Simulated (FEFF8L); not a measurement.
# SrCu₂Sb₂: extended fine structure at the Cu K edge

SrCu₂Sb₂, tetragonal, space group P4/nmm (No. 129), with a = 4.566 Å and c = 10.759 Å. The EXAFS of one Cu site was computed with FEFF from the structure: scattering paths within 5.5 Å, amplitude factor 1. Left: the oscillations, weighted by k². Right: the size of their Fourier transform over k from 3 to 14.5 1/Å. Ticks at the foot mark the neighbours' distances.

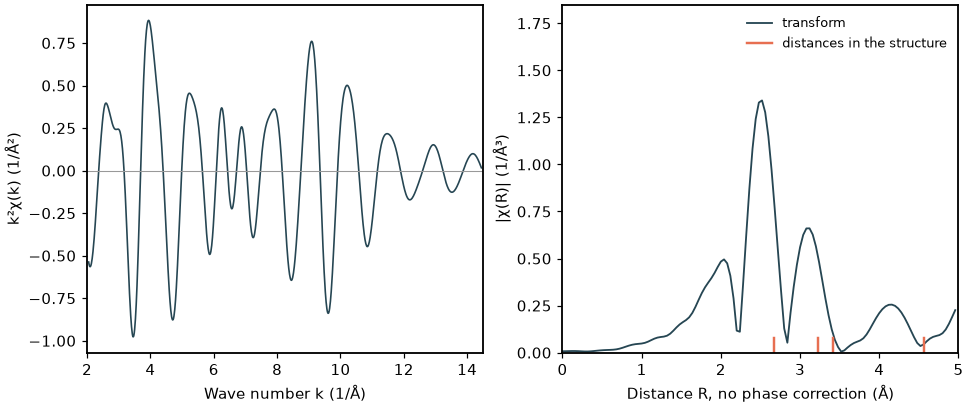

The nearest neighbours are four Sb at 2.67 Å, four Cu at 3.23 Å, four Sr at 3.42 Å and eight Cu at 4.56 Å. The transform's peaks needn't stand at these distances: no phase correction is made, shells interfere, scattering over several neighbours adds peaks of its own, and a heavy neighbour alone can give two peaks. The crystal has two inequivalent Cu sites, over which a measurement averages. The highest peak lies at 2.51 Å. The damping is that of 300 K in a Debye model with an assumed Debye temperature of 250 K. One Debye temperature serves for all pairs, so stiff bonds are damped too much and soft ones too little. The cell is a computed one, so distances may differ a little from measured ones.

The run (FEFF8L, EXAFS paths, SrCu2Sb2, core hole full) took 11 s on 1 thread of Arm Neoverse V2, shared host.
